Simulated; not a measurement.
# InP (P6_3mc): phonons up a ladder of methods, part 2 of 3

Which level is worth its cost for the vibrations of InP (P6_3mc)?

DFT LDA, scalar-relativistic, plane waves, PAW; PAW set soft_1 (the session's first sound run).

So far. Step 3 (Relaxing to small forces for the phonons): The largest force component left is 0.062 meV/Å and the pressure is -0.004 GPa, within the tolerances set. The cell now holds 24.71 Å³/atom.

In doubt: the program warns that the response may not be converged on this k-mesh (steps 4, 6), which bears on the force constants and all frequencies.

**4. Phonons at this level, cutoff 420 eV, k-mesh 9×9×6**

Phonons at the base level, against which the other rungs are read.

The input, input.yaml:

```yaml
crystal:
  lattice:
    - [4.1109774335, 0.0, 0.0]
    - [-2.0554887167, 3.5602108918, 0.0]
    - [0.0, 0.0, 6.7539741587]
  atoms:
    - { symbol: In, position: [0.6666666667, 0.3333333333, 0.50032305] }
    - { symbol: In, position: [0.3333333333, 0.6666666667, 0.00032305] }
    - { symbol: P, position: [0.6666666667, 0.3333333333, 0.87467795] }
    - { symbol: P, position: [0.3333333333, 0.6666666667, 0.37467795] }
kpoints:
  mp_grid: { grid: [9, 9, 6] }
hamiltonian:
  xc: lda
  pseudopotentials: { kind: paw, paw: { folder: soft_1 }, xc_functional: pbe }
scf:
  occupations: { method: fixed }
output:
  eigenvalues: true
phonons:
  method: dfpt
  dielectric: true
  rigid_motions: translations
  raman: true
```

Command:

```
dft run input.yaml --threads 4 --pin off --max-ram 16384MiB --backend cpu --events-out ev --progress --plain --runs-dir out
```

Numbers of over 12 decimals in the logs are rounded to 6 here.

The program printed:

```text
[...]
Crystal: 4 atoms, lattice volume = 98.851 Å³
Basis set: ecut = 420 eV, 1919 PW (Γ), exchange–correlation on 60×60×96 points (8 copies of the dense FFT grid, shifted against one another)
Bands: 22, of which v1, the nominal top of the filled ones, is band 18 counted from 1 (17 counted from 0)
Symmetry: 12 space group operations
k-points: 140 of 486 (irreducible under 2 space group operations, time reversal used)
[...]
SCF iter   1: F=—  HF=-12367.713564 eV  |F-HF|=—  |Δ(HF+E_count)|=         —  Δρ=3.33e-2  dr2=1.62e0  ethr=3.10e-3  ⟨swp⟩=5.8  Hψ=14046  notcnv=0  defer=262
[...]
SCF iter   9: F=-12367.186279 eV  HF=-12367.186279 eV  |F-HF|=9.09e-12  |Δ(HF+E_count)|=  6.69e-10  Δρ=1.43e-7  dr2=2.02e-11  ethr=1.00e-12  ⟨swp⟩=13.5  Hψ=24617  notcnv=0
SCF 1 converged in 9 iterations: F = -12367.186279 eV  dr2 = 2.02e-11
[...]
NSCF: frozen V_eff on 4 k-points
DFPT response loops at Γ: preconditioner auto → Resta (q_TF=auto, 2.306 Å⁻¹)  ε∞=9.7 (no band partly filled); β = 1.00, the filter's whole step (`scf.mixing.beta` (0.50) is not read by the response loops at its default; to damp them type it under 1.00, their step now; it binds the ground state too); Broyden in place of MSR1
── the response to a field inside a basis, on 16×16×10 k-points: an SCF that follows is theirs, and a resumed run solves both again ──
Bands: 19, of which v1, the nominal top of the filled ones, is band 18 counted from 1 (17 counted from 0)
k-points: 360
[...]
Eigensolver: Dense (360 Hₖ)
SCF iter   1: F=—  HF=-12367.177302 eV  |F-HF|=—  |Δ(HF+E_count)|=         —  Δρ=8.00e-5  dr2=2.27e-6  ethr=1.00e-1
[...]
SCF iter   5: F=-12367.177302 eV  HF=-12367.177302 eV  |F-HF|=3.09e-11  |Δ(HF+E_count)|=  3.71e-10  Δρ=1.97e-7  dr2=5.18e-11  ethr=3.00e-12
SCF 1 converged in 5 iterations: F = -12367.177302 eV  dr2 = 5.18e-11
[...]
WARN: field response: the Raman tensors and χ⁽²⁾ stand inside a basis, whose 16×16×10 points do not settle the susceptibility there: take them as unconverged, whatever they are read to err by, and compare with a denser kpoints.mp_grid
WARN: field response: inside a basis, on 16×16×10 points, no mesh in reach settles it: take ε∞, Z* and everything formed from them with what they may err, as stated (eps_inf_uncertainty, zstar_uncertainty_e), and compare with field_mesh: kpoints on a denser kpoints.mp_grid
WARN: field response: ε∞ stands inside a basis, on 16×16×10 points; the force constants stand on the 9×9×6 k-mesh, whose period is 8.32 times the interband length at k = (0.0000, 0.0000, 0.0000), direct gap 0.640 eV, under 14: take them and everything formed from them as unconverged, and compare with a denser kpoints.mp_grid
SCF converged after 9 iterations
Free energy (F): -12367.186279 eV
[...]
Internal energy: -12367.186279 eV  (E = F + TS)
E sigma→0 (E₀):  -12367.186279 eV
Fermi energy:    7.056786 eV
[...]
--- Band table (eV; the first three rows and the last of 140) ---
  k-point 0: bands = [... 14 lower, 5.9749, 6.9340, 7.0568, 7.0568, 7.6965, 8.1543, 10.8745, 10.8745]
  k-point 1: bands = [... 14 lower, 6.0349, 6.0349, 6.9670, 6.9670, 8.2269, 8.4604, 10.9492, 10.9492]
  k-point 2: bands = [... 14 lower, 6.2057, 6.2057, 6.7385, 6.7385, 8.4377, 8.9294, 11.1644, 11.1644]
  k-point 139: bands = [... 14 lower, 4.4335, 4.4335, 5.2400, 5.2400, 9.6966, 9.6966, 11.3877, 11.3877]
--- Phonons (Γ-DFPT): 4 representative perturbations + reference, on 140 of 486 k-points (Σ response iterations 12) ---
  k mesh reduced under 2 symmetry operations, with k and −k counted as one. Each operation leaves every solved perturbation unchanged. A smaller set is not considered because the run solves the response to a homogeneous field
  ASR residual: 2.843e-5 → 0.000e0 eV/Å²; symmetrization residual: 9.874e-6 eV/Å²
  ASR residual per site (eV/Å²): 2.84e-5 2.84e-5 2.38e-5 2.38e-5
  Γ frequencies (cm⁻¹): 0.00 0.00 0.00 50.63 50.63 163.73 301.64 305.67 305.67 306.60 306.60 334.27
  ε∞ (high-frequency dielectric tensor):
       10.923670     0.000000     0.000000
        0.000000    10.923670     0.000000
       -0.000000     0.000000    11.223618
  ε⁰ (static dielectric tensor: ions relaxed, cell fixed):
       13.236930     0.000000     0.000000
        0.000000    13.236930     0.000000
        0.000000     0.000000    14.078834
  ε⁰ − ε∞ (ionic part):
        2.313261     0.000000     0.000000
        0.000000     2.313261     0.000000
        0.000000     0.000000     2.855216
  softest optical mode at Γ: 50.63 cm⁻¹; the repairs (sum rule, projections) moved no ω² at Γ by more than (1.12 cm⁻¹)²
  Born effective charges Z* (e; rows j = field, columns β = displacement):
    site 0:
         2.30822    0.00000   -0.00000
         0.00000    2.30822   -0.00000
         0.00000    0.00000    2.52298
    site 1:
         2.30822    0.00000    0.00000
         0.00000    2.30822   -0.00000
         0.00000   -0.00000    2.52298
    site 2:
        -2.30822   -0.00000   -0.00000
        -0.00000   -2.30822    0.00000
        -0.00000   -0.00000   -2.52298
    site 3:
        -2.30822   -0.00000    0.00000
        -0.00000   -2.30822   -0.00000
         0.00000    0.00000   -2.52298
  Z* charge neutrality: 3.439e-2 e pre-enforcement
  solved inside a basis spanned on kpoints, on 16×16×10 k-points transformed towards the longest dipole, which do not settle them: ε∞ is read to err by 1.7e-1, Z* by 1.3e-1 e (field_mesh: kpoints solves on kpoints); Z* is corrected for what the basis lacks
  Raman tensors (in the event stream and the table raman_tensors.tsv): an entry may err by 3.5e0 Å², one of the second-order susceptibility by 5.0e1 pm/V (basis, points and sum rule); their sum over the sites missed zero by 4.456e-4 Å² ahead of its enforcement
  optical modes at Γ without the LO–TO term, one row a degenerate level:
      ω (cm⁻¹)  modes    IR ((D/Å)²/amu)  static Raman (Å⁴/amu)  depolarisation
         50.63      2             0.0000                 2.8448           0.750
        163.73      1             0.0000                 0.0000               —
        301.64      1            12.0406               329.6011           0.736
        305.67      2             0.0000               532.1930           0.750
        306.60      2            20.1561               113.2689           0.750
        334.27      1             0.0000                 0.0000               —
  optical modes at Γ + LO–TO along q̂ = [1.0000, 0.0000, 0.0000]:
      ω (cm⁻¹)  modes    IR ((D/Å)²/amu)  static Raman (Å⁴/amu)  depolarisation
         50.63      2             0.0000                 2.8448           0.750
        163.73      1             0.0000                 0.0000               —
        301.64      1            12.0406               329.6011           0.736
        305.67      2             0.0000               532.1930           0.750
        306.60      1            10.0781                56.6344           0.750
        334.27      1             0.0000                 0.0000               —
        337.50      1            10.0781               155.4290           0.750
  optical modes at Γ + LO–TO along q̂ = [0.0000, 1.0000, 0.0000]:
      ω (cm⁻¹)  modes    IR ((D/Å)²/amu)  static Raman (Å⁴/amu)  depolarisation
         50.63      2             0.0000                 2.8448           0.750
        163.73      1             0.0000                 0.0000               —
        301.64      1            12.0406               329.6011           0.736
        305.67      2             0.0000               532.1930           0.750
        306.60      1            10.0781                56.6344           0.750
        334.27      1             0.0000                 0.0000               —
        337.50      1            10.0781               155.4290           0.750
  optical modes at Γ + LO–TO along q̂ = [0.0000, 0.0000, 1.0000]:
      ω (cm⁻¹)  modes    IR ((D/Å)²/amu)  static Raman (Å⁴/amu)  depolarisation
         50.63      2             0.0000                 2.8448           0.750
        163.73      1             0.0000                 0.0000               —
        305.67      2             0.0000               532.1930           0.750
        306.60      2            20.1561               113.2689           0.750
        334.27      1             0.0000                 0.0000               —
        337.84      1            12.0406              1131.5043           0.699
```

Elapsed: 19 min, on 4 threads of Arm Neoverse V2, shared host; peak memory 3.9 GiB.

Numbers from this step:

| Quantity | Value |
| --- | --- |
| sum-rule residual before enforcement | 2.84e-5 eV/Å² |
| miss of the charge sum rule | 0.03439 e |
| estimated error of the dielectric tensor | 0.1702 |
| estimated error of the Born charges | 0.1256 e |
| point group | 6mm |
| highest optical zone-centre mode (no LO-TO term) | 334.3 cm⁻¹ |
| lowest optical zone-centre mode | 50.63 cm⁻¹ |
| mean high-frequency dielectric constant | 11.02 |
| largest Born charge in size (third of the trace) | 2.380 e |
| mean static dielectric constant | 13.52 |
| highest mode moved by the LO-TO term | 337.8 cm⁻¹ |

Without the LO-TO term. Patterns of degenerate modes are one choice out of their space. The modes at Γ (shares of kinetic energy by element, %):

```tsv
mode	frequency (cm⁻¹)	symmetry	In %	P %
1	0.0	acoustic	79	21
2	0.0	acoustic	79	21
3	0.0	acoustic	79	21
4	50.6	E2	82	18
5	50.6	E2	82	18
6	163.7	B1	98	2
7	301.6	A1	21	79
8	305.7	E2	18	82
9	305.7	E2	18	82
10	306.6	E1	21	79
11	306.6	E1	21	79
12	334.3	B1	2	98
```

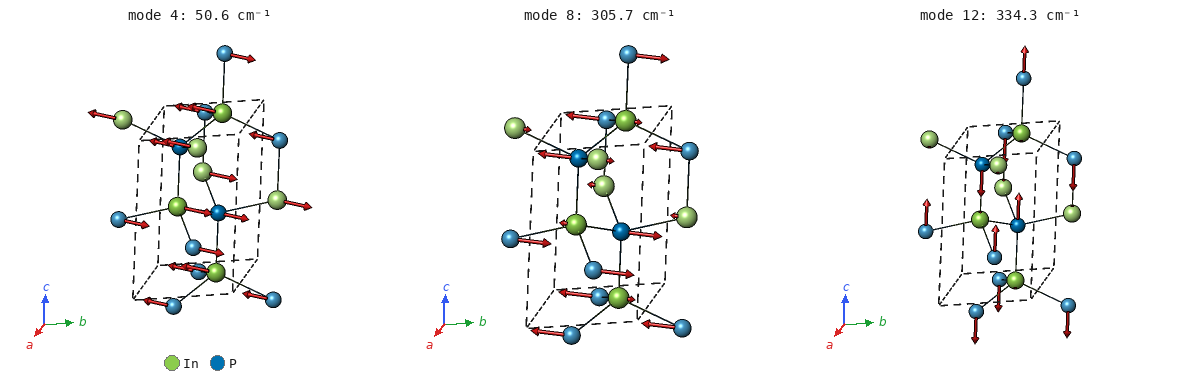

Displacement patterns of modes 4, 8 and 12 at Γ; arrows are exaggerated. Some periodic images of atoms are drawn too.

Optical modes at the zone centre, without and with the macroscopic field of the longitudinal modes; each column is sorted by frequency, so a row need not hold one and the same mode. Modes with and without the field, by row:

```tsv
rank among optical modes	no field (cm⁻¹)	q along (1, 0, 0) (cm⁻¹)	q along (0, 0, 1) (cm⁻¹)
1	50.6	50.6	50.6
2	50.6	50.6	50.6
3	163.7	163.7	163.7
4	301.6	301.6	305.7
5	305.7	305.7	305.7
6	305.7	305.7	306.6
7	306.6	306.6	306.6
8	306.6	334.3	334.3
9	334.3	337.5	337.8
```

High-frequency dielectric tensor, which the program warns is not settled by the k meshes in reach. Tensor:

```tsv
	x	y	z
x	10.92	0	0
y	0	10.92	0
z	0	0	11.22
```

Born charge (rows field, columns displacement) (e), principal values of the symmetric part by kind of site:

```tsv
atom	atoms with these values	low	middle	high	mean
In1	2	2.31	2.31	2.52	2.38
P3	2	-2.52	-2.31	-2.31	-2.38
```

In full for P3:

```
-2.31  0.00  0.00
 0.00 -2.31  0.00
 0.00  0.00 -2.52
```

Transverse modes. Infrared lines, with heights relative to the strongest:

```tsv
position (cm⁻¹)	relative intensity
51	0.0
164	0.0
302	60
306	0.0
307	100
334	0.0
```

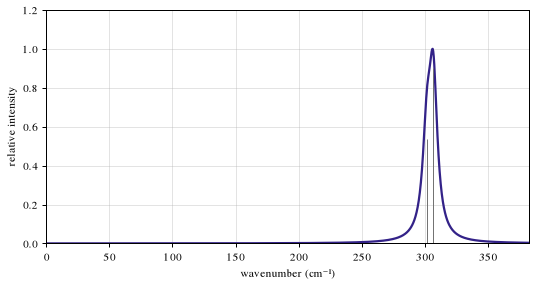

The infrared spectrum, broadened with Lorentzians of width 8 cm⁻¹; bars mark the lines.

Activity x (w_L - w)^4 (n + 1)/w, 532 nm, 300 K; the log calls the Raman tensors unconverged in the k mesh, so the heights are rough; the tensors are static ones, while 532 nm light lies above the computed direct gap, where resonance would change the heights; modes without the macroscopic field alone. Lines of the Raman spectrum (strongest = 100):

```tsv
position (cm⁻¹)	relative intensity
51	12
164	0.0
302	63
306	100
307	21
334	0.0
```

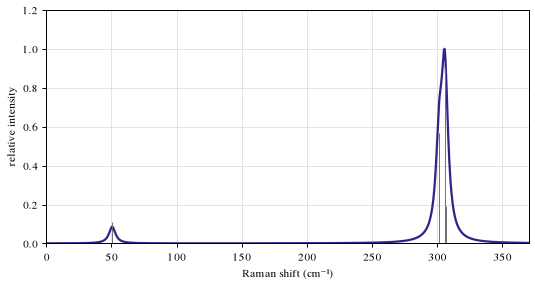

The Raman spectrum, broadened with Lorentzians of width 6 cm⁻¹; bars mark the lines.

Acoustic zeros apart, the lowest mode solved is real, 50.6 cm⁻¹.

The log warns of the k mesh: “the force constants stand on the 9×9×6 k-mesh, whose period is 8.32 times the interband length at k = (0.0000, 0.0000, 0.0000), direct gap 0.640 eV, under 14: take them and everything formed from them as unconverged”.

**5. Relaxation at the next level, cutoff 500 eV, k-mesh 9×9×6**

The meta-GGA r2SCAN uses the kinetic energy density and often gives cells nearer experiment than a GGA. The cell is relaxed at this level first, starting from the base cell; the level goes from LDA, PAW; PAW set soft_1 to r2SCAN, PAW; PAW set soft_1, with a cutoff of 500 eV.

This step: DFT r2SCAN, scalar-relativistic, plane waves, PAW; PAW set soft_1.

input.yaml, the sections that differ from step 4:

```yaml
hamiltonian:
  xc: r2scan
  pseudopotentials: { kind: paw, paw: { folder: soft_1 } }
output:
  forces: true
  stress: true
  eigenvalues: true
relax:
  adjacent_minimum: "off"
  f_tol: 0.001
  max_steps: 60
  cell: { stress_tol: 0.01 }
# crystal, kpoints, scf: as in step 4
# phonons: removed
```

The program printed:

```text
[...]
Crystal: 4 atoms, lattice volume = 98.851 Å³
Basis set: ecut = 500 eV, 2539 PW (Γ), exchange–correlation on 120×120×200 points (64 copies of the dense FFT grid, shifted against one another)
Bands: 22, of which v1, the nominal top of the filled ones, is band 18 counted from 1 (17 counted from 0)
Symmetry: 12 space group operations
[...]
--- Relaxed structure (4 steps of the walk, 4 accepted, 1 SCFs on fresh bases) ---
[...]
cell:  # Å, volume = 103.0763 Å³
    - [4.169543, -2.9278328579693736e-11, 0]
    - [-2.084771, 3.610930, 0]
    - [0.0, 0, 6.846226]
  atoms:
    - { symbol: In, position: [0.666667, 0.333333, 0.500246] }
    - { symbol: In, position: [0.333333, 0.666667, 0.000245529] }
    - { symbol: P, position: [0.666667, 0.333333, 0.874755] }
    - { symbol: P, position: [0.333333, 0.666667, 0.374755] }
[key lines of the parts left out:]
SCF converged after 7 iterations
Free energy (F): -12743.583830 eV
Fermi energy:    6.600360 eV
P = ⅓ Tr σ = 0.0002 GPa (0.002 kbar)
```

The job ended after 39 s (4 threads; peak memory 0.59 GiB; 2.5 min of CPU time).

Step by step:

```tsv
step	energy less that of the first step (eV)	largest force component (eV/Å)	pressure (GPa)	volume (Å³)
1	0.0000	0.0087	3.13	98.85
2	-0.0374	0.0049	-0.64	104.07
3	-0.0395	0.0015	-0.05	103.15
4	-0.0395	0.0001	0.00	103.08
5*	-0.0397	0.0001	0.00	103.08
```

Relaxation steps marked * repeat the geometry before them on a plane-wave basis chosen anew for their cell, so energy and pressure can jump there.

Forces are held to the 12 operations that the run works with; a distortion that breaks them can't arise in this run.

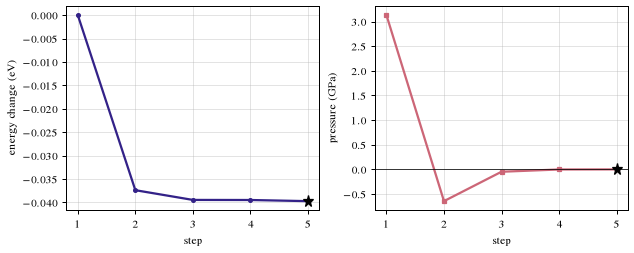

Energy and pressure along the relaxation. Stars mark steps on a basis chosen anew.

```tsv
conventional cell, symmetrised	before	after	change
a (Å)	4.111	4.170	+1.4 %
b (Å)	4.111	4.170	+1.4 %
c (Å)	6.754	6.846	+1.4 %
volume (Å³/atom)	24.71	25.77	+4.3 %
```

The relaxed structure:

```xyz
4
Lattice="4.1695 0.0000 0.0000 -2.0848 3.6109 0.0000 0.0000 0.0000 6.8462" Properties=species:S:1:pos:R:3 pbc="T T T"
In    2.0848    1.2036    3.4248
In    0.0000    2.4073    0.0017
P     2.0848    1.2036    5.9888
P     0.0000    2.4073    2.5657
```

Numbers from this step:

```
pressure           : 2.18e-4 GPa
gap on the k-mesh  : 1.092 eV
volume per atom    : 25.77 Å³
direct gap on mesh : 1.092 eV
```

The volume is 25.77 Å³/atom, +4.3 % against the base level.

**6. Phonons at this level, cutoff 500 eV, k-mesh 9×9×6**

Phonons at this level's own cell.

input.yaml, the sections that differ from step 5:

```yaml
crystal:
  lattice:
    - [4.1695429581, 0.0, 0.0]
    - [-2.084771479, 3.6109301239, 0.0]
    - [0.0, 0.0, 6.8462260309]
  atoms:
    - { symbol: In, position: [0.6666666667, 0.3333333333, 0.5002455289] }
    - { symbol: In, position: [0.3333333333, 0.6666666667, 0.0002455289] }
    - { symbol: P, position: [0.6666666667, 0.3333333333, 0.8747554711] }
    - { symbol: P, position: [0.3333333333, 0.6666666667, 0.3747554711] }
output:
  eigenvalues: true
phonons:
  method: dfpt
  dielectric: true
  rigid_motions: translations
# kpoints, hamiltonian, scf: as in step 5
# relax: removed
```

The program printed:

```text
[...]
Crystal: 4 atoms, lattice volume = 103.076 Å³
Basis set: ecut = 500 eV, 2623 PW (Γ), exchange–correlation on 160×160×250 points (125 copies of the dense FFT grid, shifted against one another)
Bands: 22, of which v1, the nominal top of the filled ones, is band 18 counted from 1 (17 counted from 0)
Symmetry: 12 space group operations
k-points: 140 of 486 (irreducible under 2 space group operations, time reversal used)
[...]
optical modes at Γ + LO–TO along q̂ = [1.0000, 0.0000, 0.0000]:
      ω (cm⁻¹)  modes    IR ((D/Å)²/amu)
[...]
optical modes at Γ + LO–TO along q̂ = [0.0000, 1.0000, 0.0000]:
      ω (cm⁻¹)  modes    IR ((D/Å)²/amu)
[...]
optical modes at Γ + LO–TO along q̂ = [0.0000, 0.0000, 1.0000]:
      ω (cm⁻¹)  modes    IR ((D/Å)²/amu)
[...]
298.06      2             0.0000
        298.44      2            22.8134
        331.99      1             0.0000
        338.74      1            13.2284
[key lines of the parts left out:]
SCF converged after 9 iterations
Free energy (F): -12743.583830 eV
Fermi energy:    6.600358 eV
```

It took 8.9 min on 4 threads; peak memory 4.3 GiB; 35 min of CPU time.

Without the LO-TO term. Patterns of degenerate modes are one choice out of their space. The modes at Γ (shares of kinetic energy by element, %):

```tsv
mode	frequency (cm⁻¹)	symmetry	In %	P %
1	0.0	acoustic	79	21
2	0.0	acoustic	79	21
3	0.0	acoustic	79	21
4	53.9	E2	83	17
5	53.9	E2	83	17
6	163.8	B1	99	1
7	293.3	A1	21	79
8	298.1	E2	17	83
9	298.1	E2	17	83
10	298.4	E1	21	79
11	298.4	E1	21	79
12	332.0	B1	1	99
```

The highest optical zone-centre mode (no LO-TO term) is 332.0 cm⁻¹, -2.3 cm⁻¹ against the base run, at a volume +4.3 % from the base. Acoustic zeros apart, the lowest mode solved is real, 53.9 cm⁻¹.

The log warns of the k mesh: “the force constants stand on the 9×9×6 k-mesh, whose period is 9.41 times the interband length at k = (0.0000, 0.0000, 0.0000), direct gap 1.092 eV, under 14: take them and everything formed from them as unconverged”.

[end of part 2 of 3]

[Logs are printed without paths, hosts, clocks, repeated set-up lines and the standing remarks that a program may print on its own settings, such as how far it seeks lower states.]

[Hosts, paths, dates, database ids (printed as entryN), source tags and the programs' standing remarks are cut or masked in the printed files.]
